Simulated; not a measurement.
Si (cell charge +2, with a compensating background) (cell with a defect)

```
Si
1.0
    -5.43383    5.43383   -5.43383
     5.43383   -5.43383   -5.43383
    -5.43383   -5.43383    5.43383
Si
31
Direct
  0.50000 0.00000 0.99487
  0.25461 0.00000 0.50279
  0.00000 0.00000 0.75000
  0.75279 0.75461 0.25000
  0.75279 0.00000 0.00461
  0.50000 0.75461 0.50279
  0.24721 0.74721 0.75183
  0.00000 0.50000 0.25000
  0.00183 0.74721 0.99721
  0.74539 0.49817 0.49539
  0.50000 0.50000 0.75000
  0.25461 0.25279 0.25000
  0.24721 0.50183 0.99721
  0.99817 0.24539 0.49539
  0.74539 0.24539 0.74817
  0.50000 0.25279 0.00461
  0.75513 0.25513 0.50513
  0.50000 0.24983 0.75138
  0.25017 0.25155 0.00017
  0.00138 0.00000 0.49983
  0.00138 0.24983 0.25000
  0.74983 0.00000 0.75138
  0.25017 0.75017 0.50155
  0.24487 0.00000 0.25000
  0.99862 0.74845 0.74862
  0.75155 0.75017 0.00017
  0.50000 0.50138 0.49983
  0.50000 0.74487 0.25000
  0.24845 0.49862 0.74862
  0.99862 0.49862 0.99845
  0.74983 0.50138 0.25000
```

All numbers below come from DFT PBEsol, scalar-relativistic, plane waves, PAW.

Core electrons are frozen (PAW), and the valence fields are smoothed inside the atomic spheres.

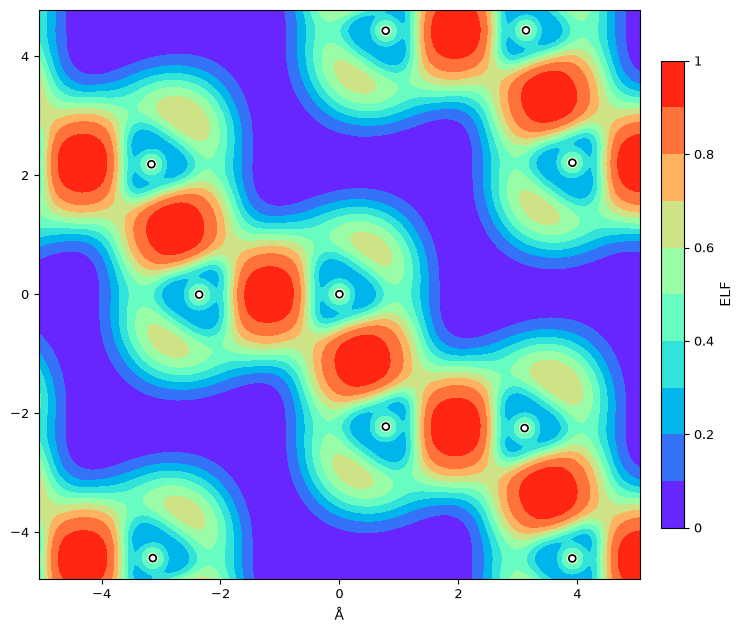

Figure 1. ELF on the (010) plane of the calculation cell. Circles mark the nuclei in the plane (Si).

> Describe what can be read from this map.

The plane passes through Si nuclei. Si–Si (2.36 Å): the ELF peaks at about 0.95 between the atoms, as expected for a covalent bond.

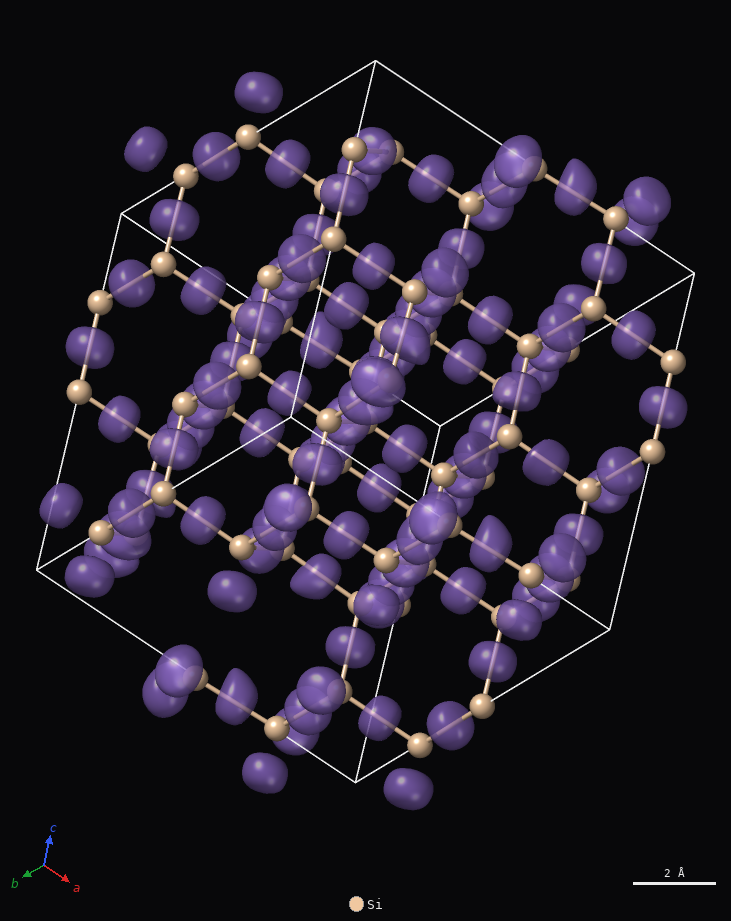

Figure 2. Isosurface of the ELF at 0.85 (purple), seen at an oblique angle. Core shells and regions of very low density are left out. Sticks mark near contacts.

> What do the ELF domains correspond to?

The ELF exceeds this value in 60 regions between bonded Si–Si atoms (shared pairs), counted in one cell of 31 atoms. Any copies at cell faces, edges or corners count once. Along the contacts the grid gives the following. Si–Si (2.33 Å): the ELF peaks at about 0.95 between the atoms; a covalent bond. Si–Si (2.37 Å): the ELF peaks at about 0.95 between the atoms, as expected for localised, covalent bonding.

> Does the calculation make it a metal, or give it a gap?

It is gapped, with a Kohn–Sham gap of 0.66 eV on the k-point mesh, an upper bound to the gap of this method.

Cost: the PBEsol relaxation behind this (31 atoms in its input) took 58 s on 8 threads of Intel Xeon at 2.5 GHz (Skylake/Cascade Lake), with a peak memory of 0.96 GiB. Launch command: `dft run input.yaml --threads 8 --pin off --max-ram 20480MiB --backend cpu --events-out ev --progress --plain --runs-dir out`. The host was shared, so the time is rough. The program was a development build.
